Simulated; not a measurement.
**V_B (0) in a 54-atom cell of BP (F-43m)**

One charge state (0) of a vacancy in BP (F-43m), run in a cell of 54 host atoms with 1 B taken out.

Main program and level: unnamed code; plane-wave PAW DFT, r2SCAN; relaxation and single points of a defect supercell.

## Step 1: Set-up

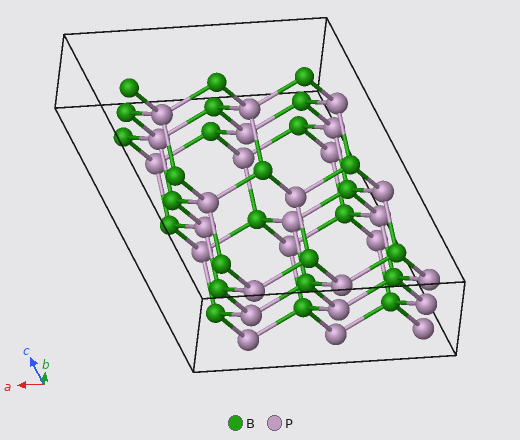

Start, viewed from a free direction; boron green, phosphorus pink.

The cell holds 53 atoms: 26 B and 27 P. Its edges and angles: a = 9.623 Å, b = 9.623 Å, c = 9.623 Å, α = 60.0°, β = 60.0°, γ = 60.0°. It derives from BP (space group F-43m). Nearest the centre at fractional (0.667, 0.333, 0.667): P22 at 1.96 Å, P24 at 1.96 Å, P40 at 1.96 Å, P28 at 1.96 Å, B52 at 3.21 Å, B41 at 3.21 Å, B35 at 3.21 Å, B29 at 3.21 Å.

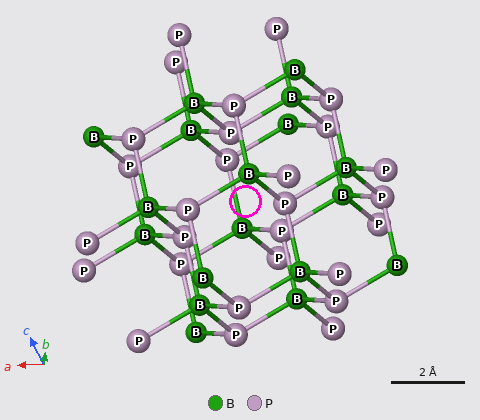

The atoms within 5 Å of the centre. A ring marks the centre wherever it is empty.

Known beforehand: the electronic dielectric constant, 9.31, and the static one, 9.42, computed on the host (DFPT, PBEsol, on the r2SCAN cell), and a cell off the functional's own equilibrium shifts the ionic part.

The cell's shortest repeat is 9.6 Å.

Spin is on, and the cell's moment is fixed at 3 μB.

## Step 2: Relaxation, r2SCAN

Each atom starts 0.05 Å or so off its site in a random direction: a symmetric start keeps its symmetry, and would miss off-centre moves and Jahn–Teller distortions. Forces are taken on a 2×2×2 shifted mesh. The moment is locked at 3 μB to get this spin state; other moments, where tried, are runs of their own.

q0_M3.relax/input.yaml reads:

```yaml
crystal:
  lattice:
    - [0.0, 6.80455623, 6.80455623]
    - [6.80455623, 0.0, 6.80455623]
    - [6.80455623, 6.80455623, 0.0]
  atoms:
    - { symbol: B, position: [0.0, 0.0, 0.0] }
    - { symbol: P, position: [0.25, 0.25, 0.25] }
    - { symbol: B, position: [0.0, 0.0, 0.33333333] }
    - { symbol: P, position: [0.25, 0.25, 0.58333333] }
    - { symbol: B, position: [0.0, 0.0, 0.66666667] }
    - { symbol: P, position: [0.25, 0.25, 0.91666667] }
    - { symbol: B, position: [0.0, 0.33333333, 0.0] }
    - { symbol: P, position: [0.25, 0.58333333, 0.25] }
    - { symbol: B, position: [0.0, 0.33333333, 0.33333333] }
    - { symbol: P, position: [0.25, 0.58333333, 0.58333333] }
    - { symbol: B, position: [0.0, 0.33333333, 0.66666667] }
    - { symbol: P, position: [0.25, 0.58333333, 0.91666667] }
    - { symbol: B, position: [0.0, 0.66666667, 0.0] }
    - { symbol: P, position: [0.25, 0.91666667, 0.25] }
    - { symbol: B, position: [0.0, 0.66666667, 0.33333333] }
    - { symbol: P, position: [0.25, 0.91666667, 0.58333333] }
    - { symbol: B, position: [0.0, 0.66666667, 0.66666667] }
    - { symbol: P, position: [0.25, 0.91666667, 0.91666667] }
    - { symbol: B, position: [0.33333333, 0.0, 0.0] }
    - { symbol: P, position: [0.58333333, 0.25, 0.25] }
    - { symbol: B, position: [0.33333333, 0.0, 0.33333333] }
    - { symbol: P, position: [0.58333333, 0.25, 0.58333333] }
    - { symbol: B, position: [0.33333333, 0.0, 0.66666667] }
    - { symbol: P, position: [0.58333333, 0.25, 0.91666667] }
    - { symbol: B, position: [0.33333333, 0.33333333, 0.0] }
    - { symbol: P, position: [0.58333333, 0.58333333, 0.25] }
    - { symbol: B, position: [0.33333333, 0.33333333, 0.33333333] }
    - { symbol: P, position: [0.58333333, 0.58333333, 0.58333333] }
    - { symbol: B, position: [0.33333333, 0.33333333, 0.66666667] }
    - { symbol: P, position: [0.58333333, 0.58333333, 0.91666667] }
    - { symbol: B, position: [0.33333333, 0.66666667, 0.0] }
    - { symbol: P, position: [0.58333333, 0.91666667, 0.25] }
    - { symbol: B, position: [0.33333333, 0.66666667, 0.33333333] }
    - { symbol: P, position: [0.58333333, 0.91666667, 0.58333333] }
    - { symbol: B, position: [0.33333333, 0.66666667, 0.66666667] }
    - { symbol: P, position: [0.58333333, 0.91666667, 0.91666667] }
    - { symbol: B, position: [0.66666667, 0.0, 0.0] }
    - { symbol: P, position: [0.91666667, 0.25, 0.25] }
    - { symbol: B, position: [0.66666667, 0.0, 0.33333333] }
    - { symbol: P, position: [0.91666667, 0.25, 0.58333333] }
    - { symbol: B, position: [0.66666667, 0.0, 0.66666667] }
    - { symbol: P, position: [0.91666667, 0.25, 0.91666667] }
    - { symbol: B, position: [0.66666667, 0.33333333, 0.0] }
    - { symbol: P, position: [0.91666667, 0.58333333, 0.25] }
    - { symbol: B, position: [0.66666667, 0.33333333, 0.33333333] }
    - { symbol: P, position: [0.91666667, 0.58333333, 0.58333333] }
    - { symbol: P, position: [0.91666667, 0.58333333, 0.91666667] }
    - { symbol: B, position: [0.66666667, 0.66666667, 0.0] }
    - { symbol: P, position: [0.91666667, 0.91666667, 0.25] }
    - { symbol: B, position: [0.66666667, 0.66666667, 0.33333333] }
    - { symbol: P, position: [0.91666667, 0.91666667, 0.58333333] }
    - { symbol: B, position: [0.66666667, 0.66666667, 0.66666667] }
    - { symbol: P, position: [0.91666667, 0.91666667, 0.91666667] }
  host:
    repeats: [3, 3, 3]
    atoms:
      - { symbol: B, position: [0.0, 0.0, 0.0] }
      - { symbol: P, position: [0.75, 0.75, 0.75] }
basis:
  ecutwfc: 500
  xc_grid: 2
hamiltonian:
  xc: r2scan
  pseudopotentials: { kind: paw, paw: { folder: soft_1 } }
kpoints:
  mp_grid: { grid: [2, 2, 2], shift: [0.5, 0.5, 0.5] }
magnetization:
  spin_polarized: true
  initial_magnetization: 3
  spin_locking: { lock_magnetization: hard }
scf:
  occupations: { method: fixed }
  max_iter: 80
output:
  forces: true
  charged_corrections:
    epsilon: 9.31
    static_epsilon: 9.42
    defect_position: [0.666667, 0.333333, 0.666667]
relax:
  f_tol: 0.02
  max_steps: 80
  random_displacement: { amplitude: 0.05, seed: 2559 }
checkpoint:
  write: "../q0_M3.relax.run"
  compress: false
  write_wavefunctions: true
  write_every: 100000
```

Command:

```bash
dft run input.yaml --threads 4 --pin off --max-ram 7536MiB --backend cpu --events-out ev --progress --plain --runs-dir out
```

Numbers of over 12 decimals in the logs are rounded to 6 here.

The program printed:

```text
[... repeated set-up lines and file paths are left out, and long positions are rounded to six places ...]
Warning: This run holds its total moment fixed (magnetization.spin_locking.lock_magnetization: hard) and mixes its density by anderson or broyden (scf.mixing.algorithm, typed or taken by auto). [...]
Engine: dft, aarch64-unknown-linux-gnu
Pseudopotentials: kind: paw
Pseudopotential: B, paw, valence charge 3, recommended cutoff 500 eV (meta_gga), soft_1/B.paw
Pseudopotential: P, paw, valence charge 5, recommended cutoff 500 eV (meta_gga), soft_1/P.paw
Functional definition: r2SCAN
  parameter k0 = 0.174
  parameter k1 = 0.065
  parameter a1 = 4.9479
  exchange = r2scan_x(k0 = k0, k1 = k1, a1 = a1)
  correlation = r2scan_c
Crystal: 53 atoms, lattice volume = 630.129 Å³
Basis set: ecut = 500 eV, 16049 PW (Γ), exchange–correlation on 144×144×144 points (8 copies of the dense FFT grid, shifted against one another)
Bands: 161, of which v1, the nominal top of the filled ones, is band 107 counted from 1 (106 counted from 0)
Symmetry: 1 space group operations
k-points: 4 of 8 (time reversal used)
Non-local potential: B, projectors of the file, l = 0: 2, l = 1: 2, l = 2: 1
Non-local potential: P, projectors of the file, l = 0: 2, l = 1: 2, l = 2: 1
PAW form: soft (Blöchl's): semilocal exchange-correlation on the pseudo side does not see the compensation charge
PAW frozen core: B, regenerated for the run's functional (the file was generated under x = pbe(κ = 0.804, μ = 0.219515), c = pbe(β = 0.066725))
PAW frozen core: P, regenerated for the run's functional (the file was generated under x = pbe(κ = 0.804, μ = 0.219515), c = pbe(β = 0.066725))
PAW one-centre angular grid: B, 302 points (default); XC on 223 of its mesh's 2233 points in the sphere
PAW one-centre angular grid: P, 302 points (default); XC on 160 Gauss nodes
Initial density: superposition of atomic densities (chi_scale 0.1, normalization cell)
Starting moments: Σ|m| = 3 μB on 53 of 53 sites
Initial wavefunctions: pseudopotential atomic-orbital guess
Functional: x = r2scan, c = r2scan; τ floored in thin density (d = 2e-4 eV/Å³)
SCF iter   1: F=—  HF=-24597.437470 eV  |F-HF|=—  |Δ(HF+E_count)|=         —  Δρ=4.29e-2 (↑4.16e-2 ↓4.29e-2)  dr2=4.84e1  dr2_τ=1.39e0  dr2_m=2.56e-1  M=3.000 μB ∫|m|=3.003 μB  β_m=1.20  ethr=3.10e-3  ⟨swp⟩=5.9  Hψ=4645  notcnv=0  defer=385
preconditioner: auto → Resta (q_TF=auto, 2.277 Å⁻¹)  ε∞=4.5  [insulator: Δε(μ)=0.456 eV  Ē_g=11.597 eV  n_scr=136 (ndim 8)  ℏωp=21.6 eV  f_vac=0.000  ε∞_Penn≈4.5]
spin=Collinear: Resta preconditioning applied to the charge; magnetization (m = ρ↑ − ρ↓) channel mixes plain (no charge-response kernel on spin).
SCF iter   2: F=—  HF=-24591.618075 eV  |F-HF|=—  |Δ(HF+E_count)|=    5.82e0  Δρ=2.89e-2 (↑2.88e-2 ↓2.89e-2)  dr2=2.16e1  dr2_τ=4.54e-2  dr2_m=3.55e-3  M=3.000 μB ∫|m|=3.088 μB  β_m=1.20  ethr=3.10e-3  ⟨swp⟩=2.5  Hψ=2121  notcnv=0  defer=406  κ⁻¹=1.0e0(r=1)
SCF iter   3: F=—  HF=-24588.354269 eV  |F-HF|=—  |Δ(HF+E_count)|=    3.26e0  Δρ=1.05e-2 (↑1.04e-2 ↓1.05e-2)  dr2=2.51e0  dr2_τ=1.01e-2  dr2_m=3.88e-3  M=3.000 μB ∫|m|=3.137 μB  β_m=1.20  ethr=3.10e-3  ⟨swp⟩=2.0  Hψ=2010  notcnv=0  defer=402  κ⁻¹=7.0e-2(r=2)
SCF iter   4: F=—  HF=-24588.306456 eV  |F-HF|=—  |Δ(HF+E_count)|=   4.78e-2  Δρ=5.21e-3 (↑5.16e-3 ↓5.21e-3)  dr2=7.15e-1  dr2_τ=2.05e-3  dr2_m=5.76e-4  M=3.000 μB ∫|m|=3.114 μB  β_m=1.20  ethr=1.18e-3  ⟨swp⟩=3.5  Hψ=1704  notcnv=0  defer=419  κ⁻¹=7.2e-3(r=3)
SCF iter   5: F=—  HF=-24588.276844 eV  |F-HF|=—  |Δ(HF+E_count)|=   2.96e-2  Δρ=1.06e-3 (↑1.06e-3 ↓1.02e-3)  dr2=1.59e-2  dr2_τ=3.64e-4  dr2_m=1.35e-3  M=3.000 μB ∫|m|=3.096 μB  β_m=1.20  ethr=3.36e-4  ⟨swp⟩=2.6  Hψ=1764  notcnv=0  defer=420  κ⁻¹=5.3e-4(r=4)
SCF iter   6: F=—  HF=-24588.286322 eV  |F-HF|=—  |Δ(HF+E_count)|=   9.48e-3  Δρ=7.26e-4 (↑7.26e-4 ↓7.14e-4)  dr2=7.92e-3  dr2_τ=2.05e-4  dr2_m=4.06e-5  M=3.000 μB ∫|m|=3.099 μB  β_m=1.20  ethr=7.45e-6  ⟨swp⟩=3.5  Hψ=1657  notcnv=0  defer=420  κ⁻¹=1.3e-4(r=5)
SCF iter   7: F=—  HF=-24588.288796 eV  |F-HF|=—  |Δ(HF+E_count)|=   2.47e-3  Δρ=3.91e-4 (↑3.82e-4 ↓3.91e-4)  dr2=1.83e-3  dr2_τ=5.02e-5  dr2_m=2.55e-5  M=3.000 μB ∫|m|=3.097 μB  β_m=1.20  ethr=3.72e-6  ⟨swp⟩=2.6  Hψ=1981  notcnv=0  defer=420  κ⁻¹=5.9e-5(r=6)
SCF iter   8: F=—  HF=-24588.290160 eV  |F-HF|=—  |Δ(HF+E_count)|=   1.36e-3  Δρ=1.31e-4 (↑1.20e-4 ↓1.31e-4)  dr2=2.84e-4  dr2_τ=2.91e-6  dr2_m=6.21e-6  M=3.000 μB ∫|m|=3.096 μB  β_m=1.20  ethr=8.59e-7  ⟨swp⟩=2.5  Hψ=1686  notcnv=0  defer=420  κ⁻¹=3.7e-6(r=7)
SCF iter   9: F=—  HF=-24588.290278 eV  |F-HF|=—  |Δ(HF+E_count)|=   1.18e-4  Δρ=4.35e-5 (↑4.35e-5 ↓4.28e-5)  dr2=3.44e-5  dr2_τ=3.38e-7  dr2_m=6.51e-7  M=3.000 μB ∫|m|=3.097 μB  β_m=1.20  ethr=1.33e-7  ⟨swp⟩=2.0  Hψ=1603  notcnv=0  defer=420  κ⁻¹=1.2e-6(r=8)
SCF iter  10: F=—  HF=-24588.290293 eV  |F-HF|=—  |Δ(HF+E_count)|=   1.49e-5  Δρ=1.23e-5 (↑1.20e-5 ↓1.23e-5)  dr2=2.25e-6  dr2_τ=1.31e-7  dr2_m=1.27e-7  M=3.000 μB ∫|m|=3.096 μB  β_m=1.20  ethr=4.69e-9  ⟨swp⟩=5.0  Hψ=3578  notcnv=0  κ⁻¹=2.5e-7(r=8)
SCF iter  11: F=-24588.290293 eV  HF=-24588.290293 eV  |F-HF|=5.72e-7  |Δ(HF+E_count)|=   9.00e-8  Δρ=7.91e-6 (↑7.36e-6 ↓7.91e-6)  dr2=9.92e-7  dr2_τ=6.73e-8  dr2_m=1.08e-8  M=3.000 μB ∫|m|=3.096 μB  ethr=1.06e-9  ⟨swp⟩=4.0  Hψ=2999  notcnv=0
SCF 1 converged in 11 iterations: F = -24588.290293 eV  dr2 = 9.92e-7
  greatest PAW one-centre occupation: 0.797 electrons in one spin orbital (limit 2), on the P atom at site 27 (counted from 0), in its partial waves of l = 0
relax step   1: F+E_penalty+E_count = -24588.29029260 eV  Δ(F+E_penalty+E_count) = +0.000e0 eV  max|allowed force component| = 1.483e0 eV/Å  Δτ_max = 0.0000 Å  (11 SCF iters, dr2 threshold 1.00e-5 eV, accepted)
[... the SCF cycles and remarks between the steps are left out from here to the last step ...]
relax step   2: F+E_penalty+E_count = -24589.27517876 eV  Δ(F+E_penalty+E_count) = -9.849e-1 eV  max|allowed force component| = 8.655e-1 eV/Å  Δτ_max = 0.0662 Å  (7 SCF iters, dr2 threshold 1.00e-4 eV, accepted)
relax step   3: F+E_penalty+E_count = -24589.53810575 eV  Δ(F+E_penalty+E_count) = -2.629e-1 eV  max|allowed force component| = 4.971e-2 eV/Å  Δτ_max = 0.0418 Å  (6 SCF iters, dr2 threshold 4.68e-5 eV, accepted)
relax step   4: F+E_penalty+E_count = -24589.53843913 eV  Δ(F+E_penalty+E_count) = -3.334e-4 eV  max|allowed force component| = 3.102e-2 eV/Å  Δτ_max = 0.0166 Å  (8 SCF iters, accepted)
relax step   5: F+E_penalty+E_count = -24589.53865223 eV  Δ(F+E_penalty+E_count) = -2.131e-4 eV  max|allowed force component| = 2.213e-2 eV/Å  Δτ_max = 0.0119 Å  (7 SCF iters, accepted)
SCF iter   1: F=—  HF=-24589.538890 eV  |F-HF|=—  |Δ(HF+E_count)|=         —  Δρ=5.71e-5 (↑5.33e-5 ↓5.71e-5)  dr2=4.49e-5  dr2_τ=7.51e-6  dr2_m=6.46e-6  M=3.000 μB ∫|m|=3.099 μB  β_m=1.20  ethr=2.26e-7  ⟨swp⟩=5.0  Hψ=2605  notcnv=0  defer=419
SCF iter   2: F=—  HF=-24589.538749 eV  |F-HF|=—  |Δ(HF+E_count)|=   1.41e-4  Δρ=3.39e-5 (↑3.23e-5 ↓3.39e-5)  dr2=2.16e-5  dr2_τ=6.56e-8  dr2_m=1.77e-7  M=3.000 μB ∫|m|=3.099 μB  β_m=1.20  ethr=2.11e-8  ⟨swp⟩=3.0  Hψ=2220  notcnv=0  defer=410  κ⁻¹=1.0e0(r=1)
SCF iter   3: F=—  HF=-24589.538748 eV  |F-HF|=—  |Δ(HF+E_count)|=   3.62e-7  Δρ=1.96e-5 (↑1.96e-5 ↓1.96e-5)  dr2=6.39e-6  dr2_τ=2.16e-8  dr2_m=2.37e-8  M=3.000 μB ∫|m|=3.099 μB  β_m=1.20  ethr=1.02e-8  ⟨swp⟩=2.2  Hψ=1661  notcnv=0  defer=410  κ⁻¹=2.0e-1(r=2)
SCF iter   4: F=—  HF=-24589.538749 eV  |F-HF|=—  |Δ(HF+E_count)|=   3.81e-7  Δρ=6.90e-6 (↑6.90e-6 ↓6.88e-6)  dr2=7.16e-7  dr2_τ=3.22e-9  dr2_m=1.77e-8  M=3.000 μB ∫|m|=3.099 μB  β_m=1.20  ethr=3.00e-9  ⟨swp⟩=2.0  Hψ=1504  notcnv=0  defer=410  κ⁻¹=1.4e-2(r=3)
SCF iter   5: F=—  HF=-24589.538749 eV  |F-HF|=—  |Δ(HF+E_count)|=   2.89e-7  Δρ=3.13e-6 (↑3.13e-6 ↓2.93e-6)  dr2=1.63e-7  dr2_τ=7.69e-10  dr2_m=2.11e-9  M=3.000 μB ∫|m|=3.099 μB  β_m=1.20  ethr=3.36e-10  ⟨swp⟩=2.6  Hψ=1689  notcnv=0  defer=410  κ⁻¹=5.3e-3(r=4)
SCF iter   6: F=-24589.538749 eV  HF=-24589.538749 eV  |F-HF|=6.05e-9  |Δ(HF+E_count)|=   5.30e-8  Δρ=1.13e-6 (↑1.12e-6 ↓1.13e-6)  dr2=2.81e-8  dr2_τ=1.28e-10  dr2_m=6.58e-10  M=3.000 μB ∫|m|=3.099 μB  ethr=4.69e-11  ⟨swp⟩=4.9  Hψ=3359  notcnv=0
SCF 6 converged in 6 iterations: F = -24589.538749 eV  dr2 = 2.81e-8
relax step   6: F+E_penalty+E_count = -24589.53874910 eV  Δ(F+E_penalty+E_count) = -9.687e-5 eV  max|allowed force component| = 1.739e-3 eV/Å  Δτ_max = 0.0042 Å  (6 SCF iters, accepted)
NSCF: frozen V_eff on 4 k-points
the band table was solved once a step of the walk had ended and its energy, with any forces and stress, was formed, with the checks that follow a solve (8027 applications of the Hamiltonian). They found nothing against the state; [...]
iter 1 solved again at ethr=1.32e-11 eV; its pass at ethr=3.10e-3 eV (dr2=2.81e-8 eV) is discarded
SCF iter   1: F=—  HF=-24589.538749 eV  |F-HF|=—  |Δ(HF+E_count)|=         —  Δρ=1.13e-6 (↑1.12e-6 ↓1.13e-6)  dr2=2.81e-8  dr2_τ=1.28e-10  dr2_m=6.56e-10  M=3.000 μB ∫|m|=3.099 μB  β_m=1.20  ethr=1.32e-11  ⟨swp⟩=1.0  Hψ=3600  notcnv=0
SCF iter   2: F=-24589.538749 eV  HF=-24589.538749 eV  |F-HF|=4.99e-9  |Δ(HF+E_count)|=   6.37e-9  Δρ=8.30e-7 (↑8.16e-7 ↓8.30e-7)  dr2=1.49e-8  dr2_τ=3.78e-11  dr2_m=6.20e-11  M=3.000 μB ∫|m|=3.099 μB  ethr=1.32e-11  ⟨swp⟩=3.6  Hψ=2837  notcnv=0
SCF 7 converged in 2 iterations: F = -24589.538749 eV  dr2 = 1.49e-8
NSCF: frozen V_eff on 4 k-points
the band table was solved once a step of the walk had ended and its energy, with any forces and stress, was formed, with the checks that follow a solve (4910 applications of the Hamiltonian). They found nothing against the state; [...]
SCF converged after 2 iterations
Stability not checked: this state was not tested for a lower state beside it, because the mixer in use, unlike msr1, does not test its closes by its own steps (another_mixer; see scf.mixing.algorithm and scf.lower_state_search)
Magnetization: 3.0000 μB (108.0000 up, 105.0000 down)
Absolute magnetization: 3.1013 μB (∫|ρ↑−ρ↓|, with the PAW one-centre terms)
Spin contamination: 0.0158 ħ² per cell (⟨S²⟩ above its minimum at these occupations)
Per-site moments (μB) at R_I (Å): [(0.000494267, 0.809800), (0.034700, 0.810033), (0.000406857, 0.809823), [... 50 left out ...]
Free energy (F): -24589.538749 eV
Harris-Foulkes:  -24589.538749 eV  (|F-HF|=4.99e-9)
Internal energy: -24589.538749 eV  (E = F + TS)
E sigma→0 (E₀):  -24589.538749 eV
Fermi energy:    9.205640 (↑ 9.362082, ↓ 8.532783) eV
--- Per-component energies (eV) ---
  E_band       = 477.248040
  E_kinetic    = 3202.527994
  E_local      = -1706.583561  (includes V_loc(G=0)·N_el)
  E_nonlocal   = 1042.945478
  E_hartree    = 488.418520
  E_xc         = -2704.920153
  E_vxc        = -2896.117739  (∫ρ·V_xc dr)
  E_paw        = -17352.474629  (= ΣΔE_a)
  E_vpaw       = -273.774074  (= ΣTr[D̂ρ^β])
  E_aug_tail   = 0.000007  (compensation charges beyond the density's cutoff)
  E_vtau       = 131.412941  (kinetic-family band-sum trace: ∫τ·v_τ [+ j·A + Jᵃ·Aᵃ] dr)
  E_ewald      = -7556.520168
  E_core_change = -2.932238  (= ΣΔE_core)
  E_smearing   = -0.000000  (= −TS)
  E_closure    = -0.000000  (closes the sum)
  Σ components = -24589.538749   (vs F -24589.538749, Δ=0.00e0)
--- Forces (eV/Å), atoms counted from 1 ---
  atom   1  B      0.00007530    -0.00000411    -0.00021139
  atom   2  P     -0.00020621    -0.00138439    -0.00016268
  [... 19 atoms left out ...]
  atom  22  P      0.00086518     0.00076878     0.00110529
  [... 1 atom left out ...]
  atom  24  P     -0.00067387    -0.00045374     0.00070861
  atom  25  B     -0.00052194     0.00054144     0.00059326
  [... 2 atoms left out ...]
  atom  28  P     -0.00033162     0.00058847    -0.00051648
  atom  29  B     -0.00058504     0.00048639     0.00038658
  [... 5 atoms left out ...]
  atom  35  B     -0.00060900     0.00060202     0.00014912
  [... 4 atoms left out ...]
  atom  40  P      0.00081461    -0.00064350    -0.00048716
  atom  41  B      0.00063144    -0.00045041     0.00026986
  [... 3 atoms left out ...]
  atom  45  B      0.00074302     0.00056852    -0.00092625
  [... 6 atoms left out ...]
  atom  52  B     -0.00063384    -0.00016959    -0.00087534
  [... 1 atom left out ...]
  max |Σ_I F_I| component: 3.23e-3 eV/Å
--- Band table (eV; the first three rows and the last of 8) ---
  k-point 0 ↑: bands = ["-7.0830", "-6.0620", "-5.4330", "-5.4330", [... 153 left out ...] "15.2633", "15.2656", "15.6215", "15.6215"]
  k-point 1 ↑: bands = ["-6.7436", "-6.3943", "-6.0486", "-5.7506", [... 153 left out ...] "15.3710", "15.4191", "15.5969", "15.6587"]
  [... further k-points left out ...]
--- Relaxed structure (6 steps of the walk, 6 accepted, 0 SCFs on fresh bases) ---
  F+E_penalty+E_count = -24589.53874910 eV   max|allowed force component| = 1.739e-3 eV/Å
  atoms:
    - { symbol: B, position: [0.000694, 0.000200, -0.000508] }
    - { symbol: P, position: [0.250740, 0.250011, 0.249537] }
    [... 19 atoms left out ...]
    - { symbol: P, position: [0.582989, 0.248971, 0.581785] }
    [... 1 atom left out ...]
    - { symbol: P, position: [0.582315, 0.248300, 0.921143] }
    - { symbol: B, position: [0.334213, 0.333643, -0.001006] }
    [... 2 atoms left out ...]
    - { symbol: P, position: [0.582320, 0.588324, 0.581110] }
    - { symbol: B, position: [0.334467, 0.333624, 0.666434] }
    [... 5 atoms left out ...]
    - { symbol: B, position: [0.334217, 0.666179, 0.666456] }
    [... 4 atoms left out ...]
    - { symbol: P, position: [0.922348, 0.248298, 0.581110] }
    - { symbol: B, position: [0.667639, 0.000449, 0.666436] }
    [... 3 atoms left out ...]
    - { symbol: B, position: [0.667640, 0.333624, 0.333262] }
    [... 6 atoms left out ...]
    - { symbol: B, position: [0.667750, 0.665951, 0.666547] }
    [... 1 atom left out ...]
```

Elapsed: 5.9 min, on 4 threads of Arm Neoverse V1, shared host; peak memory 3.5 GiB.

(Part 1 of 2 ends here.)

[Logs are printed without paths, hosts, clocks, repeated set-up lines and the standing remarks that a program may print on its own settings, such as how far it seeks lower states.]

[Hosts, paths, dates, database ids (printed as entryN), source tags and the programs' standing remarks are cut or masked in the printed files.]

[A defect's name tells the site on which it was built; relaxed atoms can leave that site.]

[For some hosts the program warned that the k-mesh of the response run may be too coarse for force constants and the static dielectric constant; such warnings are not shown here.]
